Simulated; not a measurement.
## Charge state 0 of Ni_Si in SiO2 (P3_121)

How does the lattice of SiO2 (P3_121) respond to Ni_Si at charge 0, and which states lie at the filling edge? The model is a cell of 72 host atoms with 1 Si taken out and 1 Ni put in.

Main program and level: unnamed code; plane-wave PAW DFT, r2SCAN; relaxation and single points of a defect supercell.

## Step 1: The starting structure

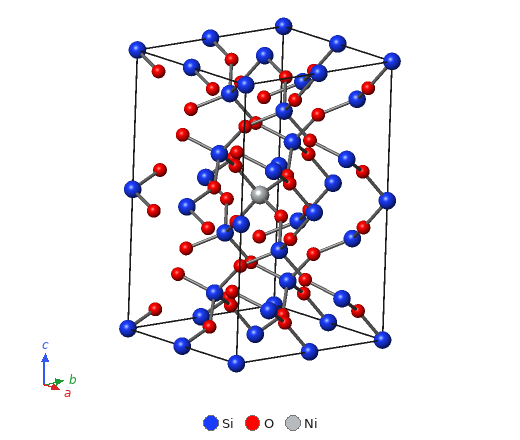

The cell as given, slightly off an axis (silicon blue, oxygen red, nickel light grey). Bonds to atoms that aren't drawn are left out. Some periodic images of atoms are drawn too.

The cell holds 72 atoms: 23 Si, 48 O and 1 Ni. Its edges and angles: a = 9.842 Å, b = 9.842 Å, c = 10.833 Å, α = 90.0°, β = 90.0°, γ = 120.0°. It derives from SiO2 (space group P3_121). Nearest the centre at fractional (0.266, 0.266, 0.500): Ni10 at 0.00 Å, O9 at 1.61 Å, O14 at 1.61 Å, O16 at 1.62 Å, O4 at 1.62 Å, Si30 at 3.06 Å, Si38 at 3.06 Å, Si12 at 3.06 Å.

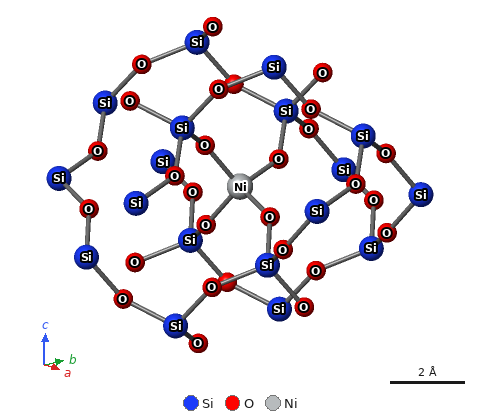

The atoms within 5 Å of the centre.

The host's dielectric constants go in as inputs: (2.49, 2.49, 2.52) for the electrons alone, (4.64, 4.64, 4.86) with the ions, computed on the host (DFPT, PBEsol, on the r2SCAN cell), and a cell off the functional's own equilibrium shifts the ionic part.

The cell's shortest repeat is 9.8 Å.

The total moment is held at 2 μB.

## Step 2: Relaxation, r2SCAN

Random displacements of about 0.05 Å break the site symmetry at the start, so that the relaxation can reach a distorted minimum if there is one. Forces are taken at one point at (¼, ¼, ¼). The moment is locked at 2 μB to get this spin state; other moments, where tried, are runs of their own.

Input file q0_M2.relax/input.yaml:

```yaml
crystal:
  lattice:
    - [9.84220413, 0.0, 0.0]
    - [-4.92110207, 8.52359881, 0.0]
    - [0.0, 0.0, 10.83306953]
  atoms:
    - { symbol: Si, position: [0.26551436, 0.26551436, 0.0] }
    - { symbol: Si, position: [0.0, 0.23448564, 0.33333333] }
    - { symbol: Si, position: [0.23448564, 0.0, 0.16666667] }
    - { symbol: O, position: [0.13451903, 0.2066065, 0.39229212] }
    - { symbol: O, position: [0.2933935, 0.42791253, 0.05895878] }
    - { symbol: O, position: [0.07208747, 0.36548097, 0.22562545] }
    - { symbol: O, position: [0.2066065, 0.13451903, 0.10770788] }
    - { symbol: O, position: [0.36548097, 0.07208747, 0.27437455] }
    - { symbol: O, position: [0.42791253, 0.2933935, 0.44104122] }
    - { symbol: Ni, position: [0.26551436, 0.26551436, 0.5], spin: 2.0 }
    - { symbol: Si, position: [0.0, 0.23448564, 0.83333333] }
    - { symbol: Si, position: [0.23448564, 0.0, 0.66666667] }
    - { symbol: O, position: [0.13451903, 0.2066065, 0.89229212] }
    - { symbol: O, position: [0.2933935, 0.42791253, 0.55895878] }
    - { symbol: O, position: [0.07208747, 0.36548097, 0.72562545] }
    - { symbol: O, position: [0.2066065, 0.13451903, 0.60770788] }
    - { symbol: O, position: [0.36548097, 0.07208747, 0.77437455] }
    - { symbol: O, position: [0.42791253, 0.2933935, 0.94104122] }
    - { symbol: Si, position: [0.26551436, 0.76551436, 0.0] }
    - { symbol: Si, position: [0.0, 0.73448564, 0.33333333] }
    - { symbol: Si, position: [0.23448564, 0.5, 0.16666667] }
    - { symbol: O, position: [0.13451903, 0.7066065, 0.39229212] }
    - { symbol: O, position: [0.2933935, 0.92791253, 0.05895878] }
    - { symbol: O, position: [0.07208747, 0.86548097, 0.22562545] }
    - { symbol: O, position: [0.2066065, 0.63451903, 0.10770788] }
    - { symbol: O, position: [0.36548097, 0.57208747, 0.27437455] }
    - { symbol: O, position: [0.42791253, 0.7933935, 0.44104122] }
    - { symbol: Si, position: [0.26551436, 0.76551436, 0.5] }
    - { symbol: Si, position: [0.0, 0.73448564, 0.83333333] }
    - { symbol: Si, position: [0.23448564, 0.5, 0.66666667] }
    - { symbol: O, position: [0.13451903, 0.7066065, 0.89229212] }
    - { symbol: O, position: [0.2933935, 0.92791253, 0.55895878] }
    - { symbol: O, position: [0.07208747, 0.86548097, 0.72562545] }
    - { symbol: O, position: [0.2066065, 0.63451903, 0.60770788] }
    - { symbol: O, position: [0.36548097, 0.57208747, 0.77437455] }
    - { symbol: O, position: [0.42791253, 0.7933935, 0.94104122] }
    - { symbol: Si, position: [0.76551436, 0.26551436, 0.0] }
    - { symbol: Si, position: [0.5, 0.23448564, 0.33333333] }
    - { symbol: Si, position: [0.73448564, 0.0, 0.16666667] }
    - { symbol: O, position: [0.63451903, 0.2066065, 0.39229212] }
    - { symbol: O, position: [0.7933935, 0.42791253, 0.05895878] }
    - { symbol: O, position: [0.57208747, 0.36548097, 0.22562545] }
    - { symbol: O, position: [0.7066065, 0.13451903, 0.10770788] }
    - { symbol: O, position: [0.86548097, 0.07208747, 0.27437455] }
    - { symbol: O, position: [0.92791253, 0.2933935, 0.44104122] }
    - { symbol: Si, position: [0.76551436, 0.26551436, 0.5] }
    - { symbol: Si, position: [0.5, 0.23448564, 0.83333333] }
    - { symbol: Si, position: [0.73448564, 0.0, 0.66666667] }
    - { symbol: O, position: [0.63451903, 0.2066065, 0.89229212] }
    - { symbol: O, position: [0.7933935, 0.42791253, 0.55895878] }
    - { symbol: O, position: [0.57208747, 0.36548097, 0.72562545] }
    - { symbol: O, position: [0.7066065, 0.13451903, 0.60770788] }
    - { symbol: O, position: [0.86548097, 0.07208747, 0.77437455] }
    - { symbol: O, position: [0.92791253, 0.2933935, 0.94104122] }
    - { symbol: Si, position: [0.76551436, 0.76551436, 0.0] }
    - { symbol: Si, position: [0.5, 0.73448564, 0.33333333] }
    - { symbol: Si, position: [0.73448564, 0.5, 0.16666667] }
    - { symbol: O, position: [0.63451903, 0.7066065, 0.39229212] }
    - { symbol: O, position: [0.7933935, 0.92791253, 0.05895878] }
    - { symbol: O, position: [0.57208747, 0.86548097, 0.22562545] }
    - { symbol: O, position: [0.7066065, 0.63451903, 0.10770788] }
    - { symbol: O, position: [0.86548097, 0.57208747, 0.27437455] }
    - { symbol: O, position: [0.92791253, 0.7933935, 0.44104122] }
    - { symbol: Si, position: [0.76551436, 0.76551436, 0.5] }
    - { symbol: Si, position: [0.5, 0.73448564, 0.83333333] }
    - { symbol: Si, position: [0.73448564, 0.5, 0.66666667] }
    - { symbol: O, position: [0.63451903, 0.7066065, 0.89229212] }
    - { symbol: O, position: [0.7933935, 0.92791253, 0.55895878] }
    - { symbol: O, position: [0.57208747, 0.86548097, 0.72562545] }
    - { symbol: O, position: [0.7066065, 0.63451903, 0.60770788] }
    - { symbol: O, position: [0.86548097, 0.57208747, 0.77437455] }
    - { symbol: O, position: [0.92791253, 0.7933935, 0.94104122] }
  host:
    repeats: [2, 2, 2]
    atoms:
      - { symbol: Si, position: [0.53102872, 0.53102872, 0.0] }
      - { symbol: Si, position: [0.0, 0.46897128, 0.66666667] }
      # ... 7 more atoms of the perfect host
basis:
  ecutwfc: 500
  xc_grid: 2
hamiltonian:
  xc: r2scan
  pseudopotentials: { kind: paw, paw: { folder: soft_1 } }
kpoints:
  mp_grid: { grid: [1, 1, 1], shift: [0.25, 0.25, 0.25] }
magnetization:
  spin_polarized: true
  initial_magnetization: 2
  spin_locking: { lock_magnetization: hard }
scf:
  occupations: { method: fixed }
  max_iter: 80
output:
  forces: true
  charged_corrections:
    epsilon: [2.49, 2.49, 2.52]
    static_epsilon: [4.64, 4.64, 4.86]
    defect_position: [0.265514, 0.265514, 0.5]
relax:
  f_tol: 0.02
  max_steps: 80
  random_displacement: { amplitude: 0.05, seed: 3709 }
checkpoint:
  write: "../q0_M2.relax.run"
  compress: false
  write_wavefunctions: true
  write_every: 100000
```

Run with:

```
dft run input.yaml --threads 4 --pin off --max-ram 15073MiB --backend cpu --events-out ev --progress --plain --runs-dir out
```

Numbers of over 12 decimals in the logs are rounded to 6 here.

Log:

```text
[... repeated set-up lines and file paths are left out, and long positions are rounded to six places ...]
Warning: This run holds its total moment fixed (magnetization.spin_locking.lock_magnetization: hard) and mixes its density by anderson or broyden (scf.mixing.algorithm, typed or taken by auto). [...]
Engine: dft, aarch64-unknown-linux-gnu
Pseudopotentials: kind: paw
Pseudopotential: Si, paw, valence charge 4, recommended cutoff 500 eV (meta_gga), soft_1/Si.paw
Pseudopotential: O, paw, valence charge 6, recommended cutoff 500 eV (meta_gga), soft_1/O.paw
Pseudopotential: Ni, paw, valence charge 18, recommended cutoff 500 eV (meta_gga), soft_1/Ni.paw
Functional definition: r2SCAN
  parameter k0 = 0.174
  parameter k1 = 0.065
  parameter a1 = 4.9479
  exchange = r2scan_x(k0 = k0, k1 = k1, a1 = a1)
  correlation = r2scan_c
Crystal: 72 atoms, lattice volume = 908.797 Å³
Basis set: ecut = 500 eV, 23025 PW (Γ), exchange–correlation on 144×144×160 points (8 copies of the dense FFT grid, shifted against one another)
Bands: 272, of which v1, the nominal top of the filled ones, is band 199 counted from 1 (198 counted from 0)
Symmetry: 1 space group operations
k-points: 1
Non-local potential: Si, projectors of the file, l = 0: 2, l = 1: 2, l = 2: 1
Non-local potential: O, projectors of the file, l = 0: 2, l = 1: 2, l = 2: 1
Non-local potential: Ni, projectors of the file, l = 0: 3, l = 1: 2, l = 2: 3, l = 3: 1
PAW form: soft (Blöchl's): semilocal exchange-correlation on the pseudo side does not see the compensation charge
PAW frozen core: Si, regenerated for the run's functional (the file was generated under x = pbe(κ = 0.804, μ = 0.219515), c = pbe(β = 0.066725))
PAW frozen core: O, regenerated for the run's functional (the file was generated under x = pbe(κ = 0.804, μ = 0.219515), c = pbe(β = 0.066725))
PAW frozen core: Ni, regenerated for the run's functional (the file was generated under x = pbe(κ = 0.804, μ = 0.219515), c = pbe(β = 0.066725))
PAW one-centre angular grid: Si, 302 points (default); XC on 160 Gauss nodes
PAW one-centre angular grid: O, 302 points (default); XC on 160 Gauss nodes
PAW one-centre angular grid: Ni, 590 points (default); XC on 160 Gauss nodes
Initial density: superposition of atomic densities (chi_scale 0.1, normalization cell, long waves kept (reshape's long-wave potential 0.52 eV rms))
Starting moments: Σ|m| = 2 μB on 1 of 72 sites
Initial wavefunctions: pseudopotential atomic-orbital guess
Functional: x = r2scan, c = r2scan; τ floored in thin density (d = 2e-4 eV/Å³)
SCF iter   1: F=—  HF=-47959.670324 eV  |F-HF|=—  |Δ(HF+E_count)|=         —  Δρ=1.08e-1 (↑7.02e-2 ↓1.08e-1)  dr2=2.99e2  dr2_τ=3.94e0  dr2_m=8.14e0  M=2.000 μB ∫|m|=2.117 μB  β_m=1.20  ethr=3.10e-3  ⟨swp⟩=5.0  Hψ=2009  notcnv=0  defer=140
preconditioner: auto → Resta (q_TF=auto, 2.378 Å⁻¹)  ε∞=2.6  [insulator: Δε(μ)=0.018 eV  Ē_g=18.996 eV  n_scr=212 (ndim 8)  ℏωp=24.3 eV  f_vac=0.007  ε∞_Penn≈2.6]
spin=Collinear: Resta preconditioning applied to the charge; magnetization (m = ρ↑ − ρ↓) channel mixes plain (no charge-response kernel on spin).
SCF iter   2: F=—  HF=-47917.953196 eV  |F-HF|=—  |Δ(HF+E_count)|=    4.17e1  Δρ=7.56e-2 (↑3.52e-2 ↓7.56e-2)  dr2=6.60e1  dr2_τ=5.92e-1  dr2_m=9.08e0  M=2.000 μB ∫|m|=2.462 μB  β_m=1.20  ethr=3.10e-3  ⟨swp⟩=4.5  Hψ=1380  notcnv=0  defer=141  κ⁻¹=1.0e0(r=1)
SCF iter   3: F=—  HF=-47913.490591 eV  |F-HF|=—  |Δ(HF+E_count)|=    4.46e0  Δρ=2.51e-2 (↑2.37e-2 ↓2.51e-2)  dr2=1.85e1  dr2_τ=2.46e-1  dr2_m=1.73e-1  M=2.000 μB ∫|m|=2.227 μB  β_m=1.20  ethr=3.10e-3  ⟨swp⟩=5.0  Hψ=1183  notcnv=0  defer=141  κ⁻¹=5.7e-2(r=2)
SCF iter   4: F=—  HF=-47913.332774 eV  |F-HF|=—  |Δ(HF+E_count)|=   1.58e-1  Δρ=1.46e-2 (↑1.44e-2 ↓1.46e-2)  dr2=4.32e0  dr2_τ=9.55e-2  dr2_m=4.12e-2  M=2.000 μB ∫|m|=2.199 μB  β_m=1.20  ethr=3.10e-3  ⟨swp⟩=3.0  Hψ=864  notcnv=0  defer=142  κ⁻¹=1.5e-2(r=3)
SCF iter   5: F=—  HF=-47914.084047 eV  |F-HF|=—  |Δ(HF+E_count)|=   7.51e-1  Δρ=9.50e-3 (↑9.32e-3 ↓9.50e-3)  dr2=1.41e0  dr2_τ=3.23e-2  dr2_m=4.07e-3  M=2.000 μB ∫|m|=2.170 μB  β_m=1.20  ethr=1.09e-3  ⟨swp⟩=3.0  Hψ=963  notcnv=0  defer=141  κ⁻¹=1.2e-3(r=4)
SCF iter   6: F=—  HF=-47914.441892 eV  |F-HF|=—  |Δ(HF+E_count)|=   3.58e-1  Δρ=3.41e-3 (↑3.32e-3 ↓3.41e-3)  dr2=2.04e-1  dr2_τ=4.73e-3  dr2_m=1.52e-3  M=2.000 μB ∫|m|=2.167 μB  β_m=1.20  ethr=3.55e-4  ⟨swp⟩=2.5  Hψ=710  notcnv=0  defer=142  κ⁻¹=3.5e-4(r=5)
SCF iter   7: F=—  HF=-47914.511846 eV  |F-HF|=—  |Δ(HF+E_count)|=   7.00e-2  Δρ=1.16e-3 (↑9.64e-4 ↓1.16e-3)  dr2=2.63e-2  dr2_τ=4.62e-4  dr2_m=8.85e-4  M=2.000 μB ∫|m|=2.164 μB  β_m=1.20  ethr=5.12e-5  ⟨swp⟩=3.5  Hψ=812  notcnv=0  defer=142  κ⁻¹=4.2e-5(r=6)
SCF iter   8: F=—  HF=-47914.516864 eV  |F-HF|=—  |Δ(HF+E_count)|=   5.02e-3  Δρ=6.81e-4 (↑6.81e-4 ↓6.32e-4)  dr2=7.94e-3  dr2_τ=1.88e-4  dr2_m=9.24e-5  M=2.000 μB ∫|m|=2.163 μB  β_m=1.20  ethr=6.61e-6  ⟨swp⟩=3.0  Hψ=420  notcnv=0  defer=142  κ⁻¹=5.2e-6(r=7)
SCF iter   9: F=—  HF=-47914.523442 eV  |F-HF|=—  |Δ(HF+E_count)|=   6.58e-3  Δρ=4.37e-4 (↑4.37e-4 ↓2.87e-4)  dr2=1.77e-3  dr2_τ=3.25e-5  dr2_m=1.15e-4  M=2.000 μB ∫|m|=2.166 μB  β_m=1.20  ethr=1.99e-6  ⟨swp⟩=2.5  Hψ=955  notcnv=0  defer=142  κ⁻¹=1.4e-6(r=8)
[...]
relax step   3: F+E_penalty+E_count = -47919.19423847 eV  Δ(F+E_penalty+E_count) = -1.797e0 eV  max|allowed force component| = 5.817e-1 eV/Å  Δτ_max = 0.2000 Å  (15 SCF iters, dr2 threshold 1.00e-4 eV, accepted)
relax step   4: F+E_penalty+E_count = -47919.30544766 eV  Δ(F+E_penalty+E_count) = -1.112e-1 eV  max|allowed force component| = 8.443e-1 eV/Å  Δτ_max = 0.2000 Å  (9 SCF iters, dr2 threshold 2.12e-5 eV, accepted)
relax step   5: F+E_penalty+E_count = -47919.34652515 eV  Δ(F+E_penalty+E_count) = -4.108e-2 eV  max|allowed force component| = 1.277e-1 eV/Å  Δτ_max = 0.0540 Å  (8 SCF iters, dr2 threshold 4.46e-5 eV, accepted)
relax step   6: F+E_penalty+E_count = -47919.35638029 eV  Δ(F+E_penalty+E_count) = -9.855e-3 eV  max|allowed force component| = 7.278e-2 eV/Å  Δτ_max = 0.0593 Å  (13 SCF iters, dr2 threshold 1.02e-6 eV, accepted)
[...]
relax step   7: F+E_penalty+E_count = -47919.35977761 eV  Δ(F+E_penalty+E_count) = -3.397e-3 eV  max|allowed force component| = 1.863e-2 eV/Å  Δτ_max = 0.0261 Å  (12 SCF iters, accepted)
NSCF: frozen V_eff on 1 k-points
the band table was solved once a step of the walk had ended and its energy, with any forces and stress, was formed, with the checks that follow a solve (2933 applications of the Hamiltonian). They found nothing against the state; [...]
iter 1 solved again at ethr=1.70e-12 eV; its pass at ethr=3.10e-3 eV (dr2=6.78e-9 eV) is discarded
SCF iter   1: F=—  HF=-47919.359777 eV  |F-HF|=—  |Δ(HF+E_count)|=         —  Δρ=1.21e-6 (↑1.21e-6 ↓9.69e-7)  dr2=6.76e-9  dr2_τ=2.95e-10  dr2_m=5.62e-9  M=2.000 μB ∫|m|=2.251 μB  β_m=1.20  ethr=1.70e-12  ⟨swp⟩=2.0  Hψ=1894  notcnv=0
SCF iter   2: F=-47919.359778 eV  HF=-47919.359778 eV  |F-HF|=1.32e-7  |Δ(HF+E_count)|=   6.44e-8  Δρ=1.09e-6 (↑1.09e-6 ↓9.03e-7)  dr2=5.42e-9  dr2_τ=2.37e-10  dr2_m=4.85e-9  M=2.000 μB ∫|m|=2.251 μB  ethr=1.70e-12  ⟨swp⟩=3.0  Hψ=1347  notcnv=0
SCF 8 converged in 2 iterations: F = -47919.359778 eV  dr2 = 5.42e-9
NSCF: frozen V_eff on 1 k-points
the band table was solved once a step of the walk had ended and its energy, with any forces and stress, was formed, with the checks that follow a solve (1901 applications of the Hamiltonian). They found nothing against the state; [...]
SCF converged after 2 iterations
Stability not checked: this state was not tested for a lower state beside it, because the mixer in use, unlike msr1, does not test its closes by its own steps (another_mixer; see scf.mixing.algorithm and scf.lower_state_search)
Magnetization: 2.0000 μB (200.0000 up, 198.0000 down)
Absolute magnetization: 2.2612 μB (∫|ρ↑−ρ↓|, with the PAW one-centre terms)
Spin contamination: 0.0732 ħ² per cell (⟨S²⟩ above its minimum at these occupations)
Per-site moments (μB) at R_I (Å): [(3.424105655305748e-6, 0.665911), (0.00182426, 0.666372), (1.63757780627238e-5, 0.664258), [... 69 left out ...]
Free energy (F): -47919.359778 eV
Harris-Foulkes:  -47919.359778 eV  (|F-HF|=1.32e-7)
Internal energy: -47919.359778 eV  (E = F + TS)
E sigma→0 (E₀):  -47919.359778 eV
Fermi energy:    2.643501 (↑ 2.391101, ↓ 2.643501) eV
--- Per-component energies (eV) ---
  E_band       = -2502.929204
  E_kinetic    = 9672.420291
  E_local      = -29000.222739  (includes V_loc(G=0)·N_el)
  E_nonlocal   = 2853.246252
  E_hartree    = 11383.367832
  E_xc         = -4772.852045
  E_vxc        = -6324.995791  (∫ρ·V_xc dr)
  E_paw        = -21538.552070  (= ΣΔE_a)
  E_vpaw       = -2867.227465  (= ΣTr[D̂ρ^β])
  E_aug_tail   = 0.013983  (compensation charges beyond the density's cutoff)
  E_vtau       = 397.100389  (kinetic-family band-sum trace: ∫τ·v_τ [+ j·A + Jᵃ·Aᵃ] dr)
  E_ewald      = -16513.190078
  E_core_change = -3.591203  (= ΣΔE_core)
  E_smearing   = -0.000000  (= −TS)
  E_closure    = 0.000000  (closes the sum)
  Σ components = -47919.359778   (vs F -47919.359778, Δ=0.00e0)
--- Forces (eV/Å), atoms counted from 1 ---
  atom   1  Si    -0.00608982    -0.01126783    -0.00066624
  atom   2  Si     0.00405367    -0.00443013    -0.00313880
  [... 1 atom left out ...]
  atom   4  O      0.00434903    -0.01601213     0.00084701
  [... 4 atoms left out ...]
  atom   9  O      0.01073067    -0.00704014    -0.01818847
  atom  10  Ni     0.00124820     0.00281369     0.00218570
  [... 1 atom left out ...]
  atom  12  Si    -0.00562773     0.00091722     0.00361281
  [... 1 atom left out ...]
  atom  14  O     -0.01130987     0.00502739     0.01720308
  [... 1 atom left out ...]
  atom  16  O     -0.01562908    -0.00422614    -0.00247425
  [... 13 atoms left out ...]
  atom  30  Si     0.00654615    -0.00278502    -0.01804902
  [... 1 atom left out ...]
  atom  32  O     -0.00147306    -0.00222264     0.00069849
  [... 5 atoms left out ...]
  atom  38  Si    -0.00612906     0.00470190     0.01863938
  [... 34 atoms left out ...]
  max |Σ_I F_I| component: 6.03e-4 eV/Å
--- Band table (eV) ---
  k-point 0 ↑: bands = ["-106.9266", "-65.7547", "-65.7277", "-65.7124", [... 264 left out ...] "14.9654", "15.0304", "15.0950", "15.1188"]
  k-point 0 ↓: bands = ["-104.4220", "-63.6592", "-63.4745", "-62.8137", [... 264 left out ...] "14.9826", "15.0576", "15.1070", "15.1285"]
--- Relaxed structure (7 steps of the walk, 7 accepted, 0 SCFs on fresh bases) ---
  F+E_penalty+E_count = -47919.35977761 eV   max|allowed force component| = 1.863e-2 eV/Å
  atoms:
    - { symbol: Si, position: [0.268459, 0.268089, 0.000305] }
    - { symbol: Si, position: [0.006032, 0.236095, 0.327951] }
    [... 1 atom left out ...]
    - { symbol: O, position: [0.152295, 0.210913, 0.366451] }
    [... 4 atoms left out ...]
    - { symbol: O, position: [0.441571, 0.269892, 0.456430] }
    - { symbol: Ni, position: [0.269629, 0.269230, 0.500306] }
    [... 1 atom left out ...]
    - { symbol: Si, position: [0.236440, 0.005658, 0.672650] }
    [... 1 atom left out ...]
    - { symbol: O, position: [0.270347, 0.441210, 0.544189] }
    [... 1 atom left out ...]
    - { symbol: O, position: [0.211189, 0.151886, 0.634163] }
    [... 13 atoms left out ...]
    - { symbol: Si, position: [0.226453, 0.505740, 0.667530] }
    [... 1 atom left out ...]
    - { symbol: O, position: [0.286629, 0.936441, 0.556701] }
    [... 5 atoms left out ...]
    - { symbol: Si, position: [0.506037, 0.226013, 0.333041] }
    [... 34 atoms left out ...]
```

Run time: 8.8 min. Hardware: 4 threads of Arm Neoverse V1, shared host; peak memory 3.7 GiB.

The steps of the relaxation:

```
step  energy less that of the first step (eV)  largest force component (eV/Å)
   1                                   0.0000                          7.0560
   2                                  -2.8527                          3.5171
   3                                  -4.6499                          0.5817
   4                                  -4.7611                          0.8443
   5                                  -4.8022                          0.1277
   6                                  -4.8121                          0.0728
   7                                  -4.8155                          0.0186
```

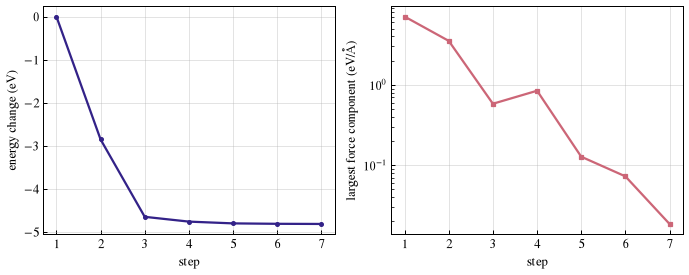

Energy and largest force along the relaxation.

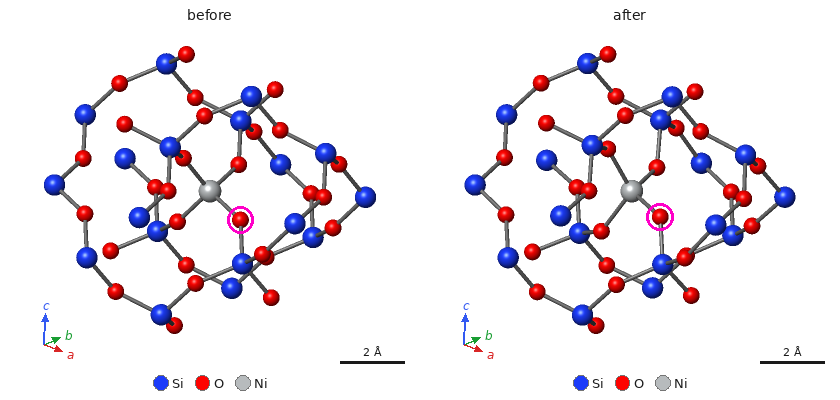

Before and after: the atoms that start within 5 Å of the centre. O9, which moves most, is ringed if it is among them.

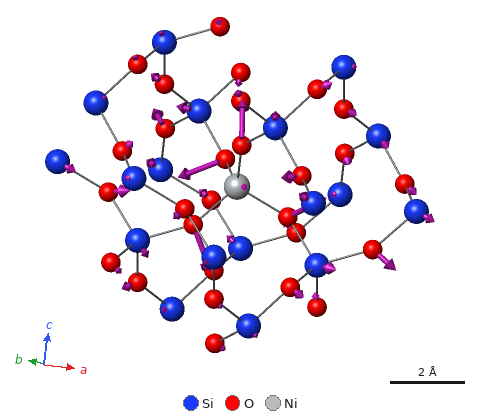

Displacements in the relaxation from the typed sites near the centre, exaggerated, the mean shift taken out; the longest in the cell stands for 0.36 Å.

The atoms that moved most (Å, from the sites as typed, ahead of the random displacement, the mean shift of all atoms taken out):

```
atom      dx      dy      dz  length
  O9   0.246  -0.201   0.163   0.357
 O14  -0.296   0.113  -0.163   0.356
 O16  -0.044   0.148   0.283   0.323
  O4   0.150   0.036  -0.283   0.322
 O40   0.149  -0.020  -0.099   0.180
 O34  -0.092   0.120   0.098   0.180
 O32  -0.112   0.072  -0.028   0.136
 O45   0.119  -0.061   0.028   0.136
```

The largest force component ends at 0.0186 eV/Å, within the tolerance of 0.02 eV/Å. The energy fell by 4.82 eV, counted from the randomly displaced start.

Neighbours of Ni10 at the end:

```
atom  distance (Å)
  O9         1.755
 O14         1.755
  O4         1.762
 O16         1.762
Si12         3.078
 Si2         3.079
Si38         3.141
Si30         3.142
```

(Continued in part 2 of 2.)

[Logs are printed without paths, hosts, clocks, repeated set-up lines and the standing remarks that a program may print on its own settings, such as how far it seeks lower states.]

[Hosts, paths, dates, database ids (printed as entryN), source tags and the programs' standing remarks are cut or masked in the printed files.]

[A defect's name tells the site on which it was built; relaxed atoms can leave that site.]

[For some hosts the program warned that the k-mesh of the response run may be too coarse for force constants and the static dielectric constant; such warnings are not shown here.]
